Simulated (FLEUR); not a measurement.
## Collinear magnetic orders of NaFeO2 with FLEUR

Aim: find out whether NaFeO2 carries moments, and which collinear order costs least.

Program: FLEUR MaX-R8.1. Level of theory: PBE with U = 4.5 eV on Fe d; all-electron FLAPW, Dirac cores, scalar-relativistic bands. Results are calculated unless marked as measured.

## (1) Starting point

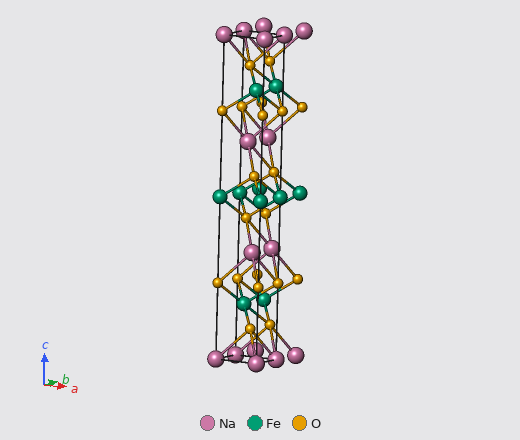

The starting structure, seen from a free direction (sodium pink, iron teal, oxygen orange). 1×2×1 cells are drawn. This picture shows the conventional cell, with its axes. Bonds to atoms that aren't drawn are left out. Some periodic images of atoms are drawn too.

The cell comes from a database of computed structures and need not be the stable phase.

## (2) Run 1 (ferro +)

The parallel start is the test of whether parallel moments hold. The U counters the self-interaction that shrinks the moments of a localised shell.

inpgen writes inp.xml from crystal.txt; cutoffs, mixing, functional, smearing and local orbitals are then set in the file. The k list default-1 (kpts.xml, not shown) is a Γ-centred 10×10×10 mesh; where the ranks do not divide the number of points, some are split in two of half the weight.

Input file inp.xml:

```
<?xml version="1.0" encoding="UTF-8" standalone="no"?>
<fleurInput fleurInputVersion="0.39">
   <comment>
      NaFeO2
   </comment>
   <calculationSetup>
      <cutoffs Kmax="4.38" Gmax="13.1" GmaxXC="13.1" numbands="0"/>
      <scfLoop itmax="120" minDistance="0.0001" maxIterBroyd="15" imix="Anderson" alpha="0.05" precondParam="0.0" spinf="2.0" sdNocoIR="T"/>
      <coreElectrons ctail="T" frcor="F" kcrel="0" coretail_lmax="0"/>
      <xcFunctional name="pbe" relativisticCorrections="F"/>
      <magnetism jspins="2"/>
      <soc l_soc="F" theta="0.0" phi="0.0" spav="F"/>
      <expertModes spex="0" secvar="F"/>
      <geometryOptimization l_f="F" forcealpha="1.0" forcemix="BFGS" epsdisp="0.00001" epsforce="0.00001"/>
      <ldaU l_linMix="F" mixParam="0.05" spinf="1.0"/>
   </calculationSetup>
   <cell>
      <bzIntegration valenceElectrons="37.0" mode="hist" fermiSmearingEnergy="0.00183747">
         <kPointListSelection listName="default-1"/>
         <xi:include xmlns:xi="http://www.w3.org/2001/XInclude" href="kpts.xml"> </xi:include>
      </bzIntegration>
      <xi:include xmlns:xi="http://www.w3.org/2001/XInclude" href="sym.xml"> </xi:include>
      <bulkLattice scale="1.0">
         <bravaisMatrix>
            <row-1>    2.8516023809385609     1.6463734022510983    10.0855717271345586</row-1>
            <row-2>   -2.8516023809385609     1.6463734022510983    10.0855717271345586</row-2>
            <row-3>    0.0000000000000000    -3.2927468045021966    10.0855717271345586</row-3>
         </bravaisMatrix>
      </bulkLattice>
   </cell>
   <atomSpecies>
      <species name="Sodium (Na)" element="Na" atomicNumber="11">
         <mtSphere radius="2.8" gridPoints="925" logIncrement="0.012"/>
         <atomicCutoffs lmax="10" lnonsphr="8"/>
         <electronConfig flipSpins="F">
            <coreConfig>(1s1/2)</coreConfig>
            <valenceConfig>(2s1/2) (2p1/2) (2p3/2) (3s1/2)</valenceConfig>
            <stateOccupation state="(3s1/2)" spinUp="0.500000" spinDown="0.500000"/>
         </electronConfig>
         <energyParameters s="3" p="3" d="3" f="4"/>
         <lo type="SCLO" l="0" n="2" eDeriv="0"/>
         <lo type="SCLO" l="1" n="2" eDeriv="0"/>
      </species>
      <species name="Iron (Fe) 4.000" element="Fe" atomicNumber="26">
         <mtSphere radius="2.42" gridPoints="801" logIncrement="0.015"/>
         <atomicCutoffs lmax="10" lnonsphr="8"/>
         <electronConfig flipSpins="F">
            <coreConfig>(1s1/2) (2s1/2) (2p1/2) (2p3/2)</coreConfig>
            <valenceConfig>(3s1/2) (3p1/2) (3p3/2) (4s1/2) (3d3/2) (3d5/2)</valenceConfig>
            <stateOccupation state="(3d3/2)" spinUp="2.0" spinDown="0.4"/>
            <stateOccupation state="(3d5/2)" spinUp="3.0" spinDown="0.6"/>
         </electronConfig>
         <energyParameters s="4" p="4" d="3" f="4"/>
         <ldaU l="2" U="4.5" J="0.0" l_amf="F"/>
         <lo type="SCLO" l="0" n="3" eDeriv="0"/>
         <lo type="SCLO" l="1" n="3" eDeriv="0"/>
      </species>
      <species name="Oxygen (O)" element="O" atomicNumber="8">
         <mtSphere radius="1.37" gridPoints="453" logIncrement="0.023"/>
         <atomicCutoffs lmax="6" lnonsphr="4"/>
         <electronConfig flipSpins="F">
            <coreConfig>(1s1/2)</coreConfig>
            <valenceConfig>(2s1/2) (2p1/2) (2p3/2)</valenceConfig>
            <stateOccupation state="(2p1/2)" spinUp="0.666667" spinDown="0.666667"/>
            <stateOccupation state="(2p3/2)" spinUp="1.333333" spinDown="1.333333"/>
         </electronConfig>
         <energyParameters s="2" p="2" d="3" f="4"/>
      </species>
   </atomSpecies>
   <atomGroups>
      <atomGroup species="Sodium (Na)">
         <relPos label="                   1">.0000000000 .0000000000 .0000000000</relPos>
         <force calculate="T" relaxXYZ="TTT"/>
      </atomGroup>
      <atomGroup species="Iron (Fe) 4.000">
         <relPos label="                   2">1.000/2.000 1.000/2.000 1.000/2.000</relPos>
         <force calculate="T" relaxXYZ="TTT"/>
      </atomGroup>
      <atomGroup species="Oxygen (O)">
         <relPos label="                   3">-.2348611600 -.2348611600 -.2348611600</relPos>
         <relPos label="                   4">.2348611600 .2348611600 .2348611600</relPos>
         <force calculate="T" relaxXYZ="TTT"/>
      </atomGroup>
   </atomGroups>
   <output dos="F" band="F" slice="F">
      <bandDOS minEnergy="-.5*Htr" maxEnergy="0.5*Htr" sigma="0.015" storeEVData="T"/>
      <plotting iplot="0" polar="F">
         <plot TwoD="T" vec1="  1.0  0.0  0.0" vec2="  0.0  1.0  0.0" vec3="  0.0  0.0  1.0" zero="  0.0  0.0  0.0" file="plot"/>
      </plotting>
      <moessbauerParams electricFieldGradient="F" isomerShift="F" coreHyperfine="F" valenceHyperfine="F"/>
   </output>
</fleurInput>
```

Input file crystal.txt:

```
NaFeO2
&input film=F cartesian=F /
1.50900299457  0.87122328512  5.33705471700
-1.50900299457  0.87122328512  5.33705471700
0.00000000000  -1.74244657024  5.33705471700
1.8897261246
1.0 1.0 1.0

4
11 0.00000000000  0.00000000000  0.00000000000
26 0.50000000000  0.50000000000  0.50000000000 : 4.000
8 0.76513884000  0.76513884000  0.76513884000
8 0.23486116000  0.23486116000  0.23486116000

&kpt div1=10 div2=10 div3=10 gamma=T /
```

Run with:

```sh
OMP_NUM_THREADS=1 inpgen -f crystal.txt > inpgen.log  # inp.xml is then edited as shown
OMP_NUM_THREADS=1 mpirun -n 4 fleur_MPI > fleur.log
```

What it wrote:

```text
Welcome to FLEUR        (www.flapw.de)
      MaX-Release 8.1          (www.max-centre.eu)

 ========== k-point set info ==========
 Selected k-point list: default-1
 k-point list type: mesh
 10 x 10 x 10
 Number of k points: 116

 ------------Calculation Setup---------------------------
 Number of MPI-tasks      :            4
 Number of PE/node        :            4
 Number of OMP-threads    :            1
 k-points in parallel     :            4
 pe's per k-point         :            1
 No of k-point loops      :           29
 Eigenvalue solver        :       lapack
 Number of basis functions:          436
 Approximate size of matrices (H+S) per k-point:         0.003 GB
 --------------------------------------------------------
 no density matrix found ... skipping LDA+U
 Reset of history
 Iteration:     1   Distance:      29.75409631 me/bohr^3
 Iteration:     2   Distance:      25.74443872 me/bohr^3
 Iteration:     3   Distance:      21.54358092 me/bohr^3
 Iteration:     4   Distance:      12.20004692 me/bohr^3
 Iteration:     5   Distance:      12.40590760 me/bohr^3
 Iteration:     6   Distance:       3.61011565 me/bohr^3
 Iteration:     7   Distance:       2.78834081 me/bohr^3
 Iteration:     8   Distance:       2.54595522 me/bohr^3
 Iteration:     9   Distance:       0.97086347 me/bohr^3
 Iteration:    10   Distance:       0.62253659 me/bohr^3
 Iteration:    11   Distance:       0.10039676 me/bohr^3
 Iteration:    12   Distance:       0.09800531 me/bohr^3
 Iteration:    13   Distance:       0.02587282 me/bohr^3
 Iteration:    14   Distance:       0.02053780 me/bohr^3
 Iteration:    15   Distance:       0.00653677 me/bohr^3
 Iteration:    16   Distance:       0.00227073 me/bohr^3
 Iteration:    17   Distance:       0.00217008 me/bohr^3
 Iteration:    18   Distance:       0.00132484 me/bohr^3
 Iteration:    19   Distance:       0.00093495 me/bohr^3
 Iteration:    20   Distance:       0.00016712 me/bohr^3
 Iteration:    21   Distance:       0.00009139 me/bohr^3

 ********************************************************************
 Run finished successfully
 Stop message:
   all done
 ********************************************************************

--- out.xml (last complete iteration) ---
<iteration numberForCurrentRun="   21" overallNumber="   21">
         [... left out ...]
         <bandgap value="1.6746071045" units="eV"/>
         <sumValenceSingleParticleEnergies value="-17.7251460219" units="Htr"/>
         <FermiEnergy value="0.3810235741" units="Htr"/>
         <valenceDensity>
            <mtCharges spin="1">
               <mtCharge atomType="1" total="4.4388161" s="1.1044419" p="3.1496290" d="0.1122436" f="0.0459742"/>
               <mtCharge atomType="2" total="9.5580951" s="1.2030998" p="3.2681126" d="4.9998573" f="0.0610865"/>
               <mtCharge atomType="3" total="2.3266745" s="0.6885331" p="1.6354916" d="0.0022973" f="0.0002925"/>
            </mtCharges>
            <mtCharges spin="2">
               <mtCharge atomType="1" total="4.3984156" s="1.0940400" p="3.1368883" d="0.1044599" f="0.0405308"/>
               <mtCharge atomType="2" total="5.2923524" s="1.1763218" p="3.2465428" d="0.7898296" f="0.0572430"/>
               <mtCharge atomType="3" total="2.0597021" s="0.6719780" p="1.3864238" d="0.0011991" f="0.0000783"/>
            </mtCharges>
            <spinDependentCharge spin="1" total="21.0000000" interstitial="2.3497397" mtSpheres="18.6502603"/>
            <spinDependentCharge spin="2" total="16.0000000" interstitial="2.1898277" mtSpheres="13.8101723"/>
            <totalCharge value="37.0000000000"/>
         </valenceDensity>
         [... left out ...]
         <allElectronCharges>
            <spinDependentCharge spin="1" total="29.0000000" interstitial="2.3497411" mtSpheres="26.6502589"/>
            <spinDependentCharge spin="2" total="24.0000000" interstitial="2.1898290" mtSpheres="21.8101710"/>
            <totalCharge value="52.9999999983"/>
         </allElectronCharges>
         <magneticMomentsInMTSpheres units="muBohr">
            <globalMagMoment atomType="1" vec="0.00000   0.00000   0.04040"/>
            <localMagMoment atomType="1" vec="0.00000   0.00000   0.04040"/>
            <globalMagMoment atomType="2" vec="0.00000   0.00000   4.26574"/>
            <localMagMoment atomType="2" vec="0.00000   0.00000   4.26574"/>
            <globalMagMoment atomType="3" vec="0.00000   0.00000   0.26697"/>
            <localMagMoment atomType="3" vec="0.00000   0.00000   0.26697"/>
         </magneticMomentsInMTSpheres>
         <moessbauerParams unitsHFF="kG" unitsIS="e/bohr^3" unitsEFG="Htr/bohr^2">
         </moessbauerParams>
         <totalEnergy value="    -1585.7307030207" units="Htr">
            <sumOfEigenvalues value="     -887.7982064666">
               <coreElectrons value="-870.0730604447"/>
               <valenceElectrons value="-17.7251460219"/>
            </sumOfEigenvalues>
            <densityCoulombPotentialIntegral value="-2377.2019027070"/>
            <densityEffectivePotentialIntegral value="-2490.4686566686"/>
            <chargeDenXCDenIntegral value="-87.5106486315"/>
            <FockExchangeEnergyValence value="0.0000000000"/>
            <FockExchangeEnergyCore value="0.0000000000"/>
            <atomTypeDependentContributions atomType="1">
               <electronNucleiInteractionDifferentMTs value="195.7468500062"/>
               <MadelungTerm value="-3.0492055516"/>
            </atomTypeDependentContributions>
            <atomTypeDependentContributions atomType="2">
               <electronNucleiInteractionDifferentMTs value="1518.8837085961"/>
               <MadelungTerm value="-11.2744737600"/>
            </atomTypeDependentContributions>
            <atomTypeDependentContributions atomType="3">
               <electronNucleiInteractionDifferentMTs value="172.0606385985"/>
               <MadelungTerm value="-11.7038584811"/>
            </atomTypeDependentContributions>
            <dftUCorrection value="-0.4291817558"/>
            <tkbTimesEntropy value="0.0000000000"/>
            <freeEnergy value="-1585.7307030207"/>
            <extrapolationTo0K value="-1585.7307030207"/>
         </totalEnergy>
         <ldaUDensityMatrix>
            <densityMatrixFor spin="1" atomType="2" uIndex="1" l="2" U="4.50000000" J="0.00000000">
               (+0.99984,+0.00000) (+0.00000,+0.00000) (+0.00000,+0.00000) (+0.00000,-0.02405) (+0.00000,+0.00000)
               (+0.00000,+0.00000) (+1.01032,+0.00000) (+0.00000,+0.00000) (+0.00000,+0.00000) (+0.00000,+0.02405)
               (+0.00000,+0.00000) (+0.00000,+0.00000) (+0.97954,+0.00000) (+0.00000,+0.00000) (+0.00000,+0.00000)
               (+0.00000,+0.02405) (+0.00000,+0.00000) (+0.00000,+0.00000) (+1.01032,+0.00000) (+0.00000,+0.00000)
               (+0.00000,+0.00000) (+0.00000,-0.02405) (+0.00000,+0.00000) (+0.00000,+0.00000) (+0.99984,+0.00000)
            </densityMatrixFor>
            <densityMatrixFor spin="2" atomType="2" uIndex="1" l="2" U="4.50000000" J="0.00000000">
               (+0.15467,+0.00000) (+0.00000,+0.00000) (+0.00000,+0.00000) (+0.00000,-0.11110) (+0.00000,+0.00000)
               (+0.00000,+0.00000) (+0.20789,+0.00000) (+0.00000,+0.00000) (+0.00000,+0.00000) (+0.00000,+0.11110)
               (+0.00000,+0.00000) (+0.00000,+0.00000) (+0.06472,+0.00000) (+0.00000,+0.00000) (+0.00000,+0.00000)
               (+0.00000,+0.11110) (+0.00000,+0.00000) (+0.00000,+0.00000) (+0.20789,+0.00000) (+0.00000,+0.00000)
               (+0.00000,+0.00000) (+0.00000,-0.11110) (+0.00000,+0.00000) (+0.00000,+0.00000) (+0.15467,+0.00000)
            </densityMatrixFor>
         </ldaUDensityMatrix>
         <ldaUDensityMatrixConvergence>
            <distance spin="1" distance="0.000000"/>
            <distance spin="2" distance="0.000001"/>
         </ldaUDensityMatrixConvergence>
         <densityConvergence units="me/bohr^3">
            <chargeDensity spin="1" distance="0.0000444464"/>
            <chargeDensity spin="2" distance="0.0000518004"/>
            <overallChargeDensity distance="0.0000913896"/>
            <spinDensity distance="0.0000310719"/>
         </densityConvergence>
      </iteration>
```

The job ended after 96 s (4 MPI ranks of Intel Xeon Platinum 8375C at 2.90GHz (Ice Lake), shared host; peak memory 0.37 GiB; 6.4 min of CPU time).

Spin moment in the muffin-tin sphere by atom:

```csv
atom,spin moment in the muffin-tin sphere (μB)
Na1,0.04
Fe2,4.27
O3,0.27
O4,0.27
```

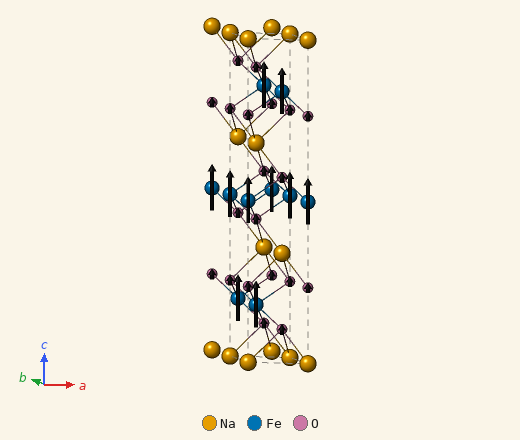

Spin moment in the muffin-tin sphere as arrows, the longest 4.27 μB. Up and down stand for the sign. Arrows give size and sign along the axis of quantisation, drawn up and down the page. Each arrow also spans its atom, so small moments look longer than they are. Bonds to atoms that aren't drawn are left out. 1×2×1 conventional cells are drawn. Some periodic images of atoms are drawn too.

This step gave:

```yaml
free_energy: -43149.9306 eV
program_s_band_gap_on_this_mesh_in_a_metal_only_a_level_spacing: 1.675 eV
magnetization: 5 μB
final_state: ferromagnetic
```

After 21 cycles the largest moment stands at 4.27 μB.

[end of part 1 of 3]

[Logs and program files are shortened in this print: banners, set-up blocks, solver, clock and traceback lines can be left out without a mark of their own.]

[Logs are printed without paths, hosts, clocks, repeated set-up lines and the standing remarks that a program may print on its own settings, such as how far it seeks lower states.]

[Hosts, paths, dates, database ids (printed as entryN), source tags and the programs' standing remarks are cut or masked in the printed files.]

[Where a cell is said to come from a database of computed structures, the database is the Materials Project.]
